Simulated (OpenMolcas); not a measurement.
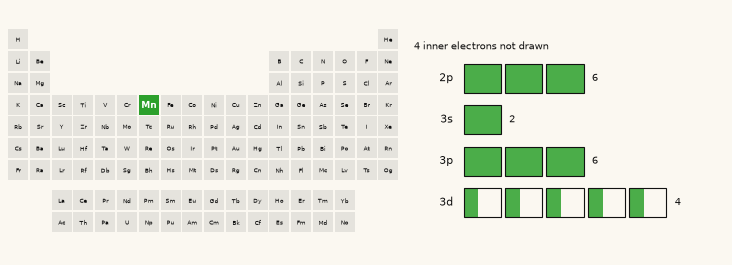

Figure 1. Left, the place of manganese in the periodic table; right, the outer shells of the leading configuration of the lowest level: a box for each of the 2l + 1 orbitals, shaded by the share of the shell that is filled, with the electron count at the right.

# Multiconfigurational calculation for Mn³⁺ (part 1 of 2)

- system: Mn³⁺, among 6 point charges of −1 e at 1.87 Å, trigonal prism (D3h), axial distortion 1.12, whose field is part of the energies.
- method: state-averaged CASSCF, active space 4 electrons in the shell 3d, basis ANO-RCC-VTZP, DKH2 scalar Hamiltonian, spin-orbit coupling by RASSI with atomic mean-field integrals (OpenMolcas)

## Input
```
&GATEWAY
Coord
1

Mn 0.0 0.0 0.0
Basis=ANO-RCC-VTZP
Group=NoSym
NoMove
AngMom=0.0 0.0 0.0
AMFI
XField
6 Angstrom 0
1.531665 0.000000 1.072802 -1.000000
-0.765832 1.326460 1.072802 -1.000000
-0.765832 -1.326460 1.072802 -1.000000
1.531665 0.000000 -1.072802 -1.000000
-0.765832 1.326460 -1.072802 -1.000000
-0.765832 -1.326460 -1.072802 -1.000000
&SEWARD
&RASSCF
FileOrb=start.orb
Symmetry=1
Spin=5
nActEl=4 0 0
Inactive=9
Ras2=5
CIRoot=5 5 1
SDav=5
CIMx=300
Iter=120 100
PrWF=0.3
OrbListing=Nothing
MaxOrb=0
>>> COPY $Project.JobIph JOB001
&RASSCF
FileOrb=start.orb
Symmetry=1
Spin=3
nActEl=4 0 0
Inactive=9
Ras2=5
CIRoot=45 45 1
SDav=45
CIMx=300
Iter=120 100
PrWF=0.3
OrbListing=Nothing
MaxOrb=0
>>> COPY $Project.JobIph JOB002
&RASSCF
FileOrb=start.orb
Symmetry=1
Spin=1
nActEl=4 0 0
Inactive=9
Ras2=5
CIRoot=50 50 1
SDav=50
CIMx=300
Iter=120 100
PrWF=0.3
OrbListing=Nothing
MaxOrb=0
>>> COPY $Project.JobIph JOB003
&RASSI
NrOfJobIphs=3 5 45 50
1 2 3 4 5
1 2 3 4 5 6 7 8 9 10 11 12 13 14 15 16 17 18 19 20 21 22 23 24 25 26 27
28 29 30 31 32 33 34 35 36 37 38 39 40 41 42 43 44 45
1 2 3 4 5 6 7 8 9 10 11 12 13 14 15 16 17 18 19 20 21 22 23 24 25 26 27
28 29 30 31 32 33 34 35 36 37 38 39 40 41 42 43 44 45 46 47 48 49 50
IphNames
JOB001
JOB002
JOB003
EJob
SpinOrbit
DIPRint=1.0
SOCoupling=1000.0
Subsets=2
Property=9
'ANGMOM' 1 'ANGMOM' 2 'ANGMOM' 3 'MLTPL  1' 1 'MLTPL  1' 2 'MLTPL  1' 3
'AMFI' 1 'AMFI' 2 'AMFI' 3
SOProperty=3
'ANGMOM' 1 'ANGMOM' 2 'ANGMOM' 3
```

The file start.orb holds starting orbitals from an earlier step. A driver script formed the levels outside the program, from RASSI's spin-orbit matrix and the active-space energies, averaged over the components of each term or state.

Run as:
```bash
OMP_NUM_THREADS=1 MOLCAS_MEM=1689 MOLCAS_PROJECT=a pymolcas a.inp > a.log  # once for each step of the input, in one work folder
```

## Output (extracts)
```
--- SEWARD ---
Basis set label: MN.ANO-RCC...6S5P3D2F1G.

      Electronic valence basis set:
      ------------------
      Associated Effective Charge  25.000000 au
      Associated Actual Charge     25.000000 au
      Nuclear Model: Point charge

      Shell  nPrim  nBasis  Cartesian Spherical Contaminant
         s      21       6        X
         p      15       5        X
         d      10       3                 X
         f       6       2                 X
         g       4       1                 X
                  Relativistic Douglas-Kroll-Hess integrals:
                    - DKH order of Hamiltonian: 2
                    - DKH order of Properties : 0
                  Atomic mean-field integrals
--- RASSCF ---
Wave function specifications:
      -----------------------------

      Number of closed shell electrons          18
      Number of electrons in active shells       4
      Max number of holes in RAS1 space          0
      Max nr of electrons in RAS3 space          0
      Number of inactive orbitals                9
      Number of active orbitals                  5
      Number of secondary orbitals              45
      Spin quantum number                      2.0
      State symmetry                             1
Orbital specifications:
      -----------------------

      Symmetry species                           1
                                                 a
      Frozen orbitals                            0
      Inactive orbitals                          9
      Active orbitals                            5
      RAS1 orbitals                              0
      RAS2 orbitals                              5
      RAS3 orbitals                              0
      Secondary orbitals                        45
      Deleted orbitals                           0
      Number of basis functions                 59
      Number of CSFs                             5
      Number of root(s) required                 5
      Iter CI   SX   CI       RASSCF       Energy    max ROT     max BLB   max BLB  Level Ln srch  Step   QN
          iter iter root      energy       change     param      element    value   shift minimum  type update
 Nr of preliminary CI iterations:   1
      Total energies have been shifted. Add                -1000.00 au
        1   1   13    0  -160.31995921    0.00E+00  -1.81E-01*   8  22 1 -3.33E-01*  0.00   0.00    SX    NO
        2   1   13    0  -160.47567518   -1.56E-01* -5.32E-02    9  23 1  2.25E-01*  0.24   0.00    SX    NO
        3   1   13    0  -160.49929896   -2.36E-02*  2.91E-02    8  22 1 -8.56E-02*  0.10   0.00    SX    NO
        4   1   12    0  -160.50349067   -4.19E-03*  1.59E-02    7  21 1  4.64E-02*  0.16   0.00    SX    NO
        5   1   12    0  -160.50468132   -1.19E-03*  5.37E-03    8  22 1 -2.30E-02*  0.13   0.67    QN   YES
        6   1    8    0  -160.50508401   -4.03E-04*  1.18E-04    9  23 1 -3.62E-04*  0.14   1.01    QN   YES
        7   1    7    0  -160.50508412   -1.15E-07* -3.52E-05    7  14 1  2.78E-05   0.14   0.92    QN   YES
        8   1    6    0  -160.50508413   -3.84E-09  -6.27E-06    8  10 1 -9.31E-06   0.14   0.92    QN   YES
      Convergence after  8 iterations
        9   1    6    0  -160.50508413   -1.99E-10  -6.27E-06    8  10 1 -3.09E-06   0.14   0.92    QN   YES
      Natural orbitals and occupation numbers for root  1
      sym 1:   1.000000  -0.000000   1.000000   1.000000   1.000000
      Natural orbitals and occupation numbers for root  2
      sym 1:   1.000000   0.000000   1.000000   1.000000   1.000000
      Natural orbitals and occupation numbers for root  3
      sym 1:   0.000000   1.000000   1.000000   1.000000   1.000000
::    RASSCF root number  1 Total energy:  -1160.50794552
::    RASSCF root number  2 Total energy:  -1160.50794550
::    RASSCF root number  3 Total energy:  -1160.50447134
::    RASSCF root number  4 Total energy:  -1160.50447134
::    RASSCF root number  5 Total energy:  -1160.50058694
--- RASSCF ---
Wave function specifications:
      -----------------------------

      Number of closed shell electrons          18
      Number of electrons in active shells       4
      Max number of holes in RAS1 space          0
      Max nr of electrons in RAS3 space          0
      Number of inactive orbitals                9
      Number of active orbitals                  5
      Number of secondary orbitals              45
      Spin quantum number                      1.0
      State symmetry                             1
Orbital specifications:
      -----------------------

      Symmetry species                           1
                                                 a
      Frozen orbitals                            0
      Inactive orbitals                          9
      Active orbitals                            5
      RAS1 orbitals                              0
      RAS2 orbitals                              5
      RAS3 orbitals                              0
      Secondary orbitals                        45
      Deleted orbitals                           0
      Number of basis functions                 59
      Number of CSFs                            45
      Number of root(s) required                45
      Iter CI   SX   CI       RASSCF       Energy    max ROT     max BLB   max BLB  Level Ln srch  Step   QN
          iter iter root      energy       change     param      element    value   shift minimum  type update
 Nr of preliminary CI iterations:   1
      Total energies have been shifted. Add                -1000.00 au
        1   1   11    0  -160.34128969    0.00E+00  -1.69E-02   12  29 1 -1.70E-02*  0.14   0.00    SX    NO
        2   1   11    0  -160.34226079   -9.71E-04*  4.74E-03    8  21 1 -1.74E-02*  0.12   0.00    SX    NO
        3   1   11    0  -160.34238112   -1.20E-04*  2.81E-03    8  21 1  6.33E-03*  0.13   0.00    SX    NO
        4   1   10    0  -160.34241068   -2.96E-05*  1.35E-03    8  21 1 -3.97E-03*  0.12   0.00    SX    NO
        5   1   10    0  -160.34241874   -8.06E-06*  4.78E-04    8  21 1  2.00E-03*  0.13   0.65    QN   YES
        6   1    5    0  -160.34242191   -3.17E-06*  5.05E-06    6  17 1  1.20E-05   0.13   1.00    QN   YES
        7   1    4    0  -160.34242191   -3.67E-10  -6.58E-07    6  17 1  3.48E-06   0.13   1.22    QN   YES
      Convergence after  7 iterations
        8   1    4    0  -160.34242191   -1.39E-11  -6.58E-07    7  23 1 -1.21E-07   0.13   1.22    QN   YES
      Natural orbitals and occupation numbers for root  1
      sym 1:   0.878756   0.289625   1.663237   0.289626   0.878756
      Natural orbitals and occupation numbers for root  2
      sym 1:   1.050904   0.493427   1.009958   0.512487   0.933224
      Natural orbitals and occupation numbers for root  3
      sym 1:   0.933363   0.512480   1.009600   0.493431   1.051126
::    RASSCF root number  1 Total energy:  -1160.40432986
::    RASSCF root number  2 Total energy:  -1160.40182766
::    RASSCF root number  3 Total energy:  -1160.40182766
::    RASSCF root number  4 Total energy:  -1160.40179241
::    RASSCF root number  5 Total energy:  -1160.40179240
::    RASSCF root number  6 Total energy:  -1160.39868311
::    RASSCF root number  7 Total energy:  -1160.39868311
::    RASSCF root number  8 Total energy:  -1160.39814807
::    RASSCF root number  9 Total energy:  -1160.39810879
::    RASSCF root number 10 Total energy:  -1160.39582218
::    RASSCF root number 11 Total energy:  -1160.39582218
::    RASSCF root number 12 Total energy:  -1160.38815462
::    RASSCF root number 13 Total energy:  -1160.38815462
::    RASSCF root number 14 Total energy:  -1160.38766104
::    RASSCF root number 15 Total energy:  -1160.38251254
::    RASSCF root number 16 Total energy:  -1160.38251254
::    RASSCF root number 17 Total energy:  -1160.38233077
::    RASSCF root number 18 Total energy:  -1160.38226103
::    RASSCF root number 19 Total energy:  -1160.38133022
::    RASSCF root number 20 Total energy:  -1160.38123998
::    RASSCF root number 21 Total energy:  -1160.38123998
::    RASSCF root number 22 Total energy:  -1160.37399715
::    RASSCF root number 23 Total energy:  -1160.37393236
::    RASSCF root number 24 Total energy:  -1160.37268325
::    RASSCF root number 25 Total energy:  -1160.37268325
::    RASSCF root number 26 Total energy:  -1160.36856632
::    RASSCF root number 27 Total energy:  -1160.36856632
::    RASSCF root number 28 Total energy:  -1160.36806734
::    RASSCF root number 29 Total energy:  -1160.36799167
::    RASSCF root number 30 Total energy:  -1160.36799166
--- RASSCF ---
Wave function specifications:
      -----------------------------

      Number of closed shell electrons          18
      Number of electrons in active shells       4
      Max number of holes in RAS1 space          0
      Max nr of electrons in RAS3 space          0
      Number of inactive orbitals                9
      Number of active orbitals                  5
      Number of secondary orbitals              45
      Spin quantum number                      0.0
      State symmetry                             1
Orbital specifications:
      -----------------------

      Symmetry species                           1
                                                 a
      Frozen orbitals                            0
      Inactive orbitals                          9
      Active orbitals                            5
      RAS1 orbitals                              0
      RAS2 orbitals                              5
      RAS3 orbitals                              0
      Secondary orbitals                        45
      Deleted orbitals                           0
      Number of basis functions                 59
      Number of CSFs                            50
      Number of root(s) required                50
      Iter CI   SX   CI       RASSCF       Energy    max ROT     max BLB   max BLB  Level Ln srch  Step   QN
          iter iter root      energy       change     param      element    value   shift minimum  type update
 Nr of preliminary CI iterations:   1
      Total energies have been shifted. Add                -1000.00 au
        1   1   11    0  -160.26166000    0.00E+00  -8.65E-03   12  29 1 -8.51E-03*  0.12   0.00    SX    NO
        2   1   11    0  -160.26190554   -2.46E-04*  2.41E-03    8  21 1 -8.84E-03*  0.11   0.00    SX    NO
        3   1   10    0  -160.26193629   -3.07E-05*  1.43E-03    8  21 1  3.34E-03*  0.12   0.00    SX    NO
        4   1   10    0  -160.26194416   -7.87E-06*  7.08E-04    9  22 1 -2.09E-03*  0.12   0.00    SX    NO
        5   1    9    0  -160.26194640   -2.24E-06*  2.54E-04    8  21 1  1.08E-03*  0.12   0.65    QN   YES
        6   1    5    0  -160.26194733   -9.28E-07* -1.89E-06    6  17 1  6.21E-06   0.12   1.00    QN   YES
        7   1    3    0  -160.26194733   -7.07E-11  -2.87E-07    6  17 1  1.55E-06   0.12   1.21    QN   YES
      Convergence after  7 iterations
        8   1    3    0  -160.26194733   -1.36E-12  -2.87E-07    9  25 1 -1.03E-07   0.12   1.21    QN   YES
      Natural orbitals and occupation numbers for root  1
      sym 1:   1.773167   0.115803   0.117165   0.996930   0.996935
      Natural orbitals and occupation numbers for root  2
      sym 1:   1.773167   0.117165   0.115803   0.996935   0.996931
      Natural orbitals and occupation numbers for root  3
      sym 1:   0.534873   0.534896   0.830148   1.269935   0.830149
::    RASSCF root number  1 Total energy:  -1160.35347833
::    RASSCF root number  2 Total energy:  -1160.35347833
::    RASSCF root number  3 Total energy:  -1160.34950316
::    RASSCF root number  4 Total energy:  -1160.34946077
::    RASSCF root number  5 Total energy:  -1160.34900069
::    RASSCF root number  6 Total energy:  -1160.34900069
::    RASSCF root number  7 Total energy:  -1160.34712438
::    RASSCF root number  8 Total energy:  -1160.34566410
::    RASSCF root number  9 Total energy:  -1160.34566410
::    RASSCF root number 10 Total energy:  -1160.34523522
::    RASSCF root number 11 Total energy:  -1160.34523521
::    RASSCF root number 12 Total energy:  -1160.34111452
::    RASSCF root number 13 Total energy:  -1160.34111409
::    RASSCF root number 14 Total energy:  -1160.33813863
::    RASSCF root number 15 Total energy:  -1160.33802329
::    RASSCF root number 16 Total energy:  -1160.33802329
::    RASSCF root number 17 Total energy:  -1160.33780062
::    RASSCF root number 18 Total energy:  -1160.33780062
::    RASSCF root number 19 Total energy:  -1160.33466475
::    RASSCF root number 20 Total energy:  -1160.33466475
::    RASSCF root number 21 Total energy:  -1160.33146359
::    RASSCF root number 22 Total energy:  -1160.33140727
::    RASSCF root number 23 Total energy:  -1160.30889646
::    RASSCF root number 24 Total energy:  -1160.29971808
::    RASSCF root number 25 Total energy:  -1160.29971808
::    RASSCF root number 26 Total energy:  -1160.29520264
::    RASSCF root number 27 Total energy:  -1160.29520263
::    RASSCF root number 28 Total energy:  -1160.29037033
::    RASSCF root number 29 Total energy:  -1160.26397123
::    RASSCF root number 30 Total energy:  -1160.26397123
```

(Continued in part 2.) Outcome of the run: converged.

Run time: the OpenMolcas run behind this took 26 s (wall time) on one thread of Arm Neoverse V1. The host was shared, so the time is rough.
